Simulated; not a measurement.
# The band structure of ZnO by PBEsol and r²SCAN

ZnO, hexagonal, space group P6₃/mmc (No. 194); a = 3.240 Å and c = 6.261 Å. The same cell and path were run with PBEsol and r²SCAN. Each set has its zero at its own valence-band top.

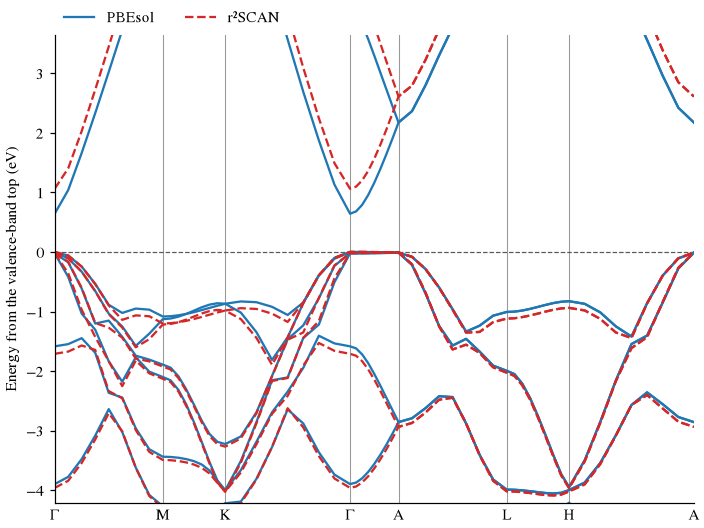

| functional | gap on the path (eV) | smallest vertical gap (eV) | valence top | conduction bottom |
| --- | --- | --- | --- | --- |
| PBEsol | 0.64 | 0.64 | Γ | Γ |
| r²SCAN | 1.06 | 1.06 | Γ | Γ |

r²SCAN gives the widest gap on this path, 1.06 eV, and PBEsol the narrowest, 0.64 eV: 0.42 eV apart. Both band edges stay at the same points. This is not the usual form of ZnO, which has the space group P6₃mc.

Values given without a source come from calculations.

Wall times of the underlying runs (SCF, dense-mesh levels and bands, from a saved state, ZnO, 4 atoms, k-mesh 9×9×4, cutoff 600 eV, dense mesh 18×18×8), all on 8 threads of Arm Neoverse V2, shared host:

| level | wall time |
| --- | --- |
| PBEsol | 2.6 s |
| r2SCAN | 3.9 s |

Each time is that of one step. Some steps read the files of earlier runs, which need not all be listed here.
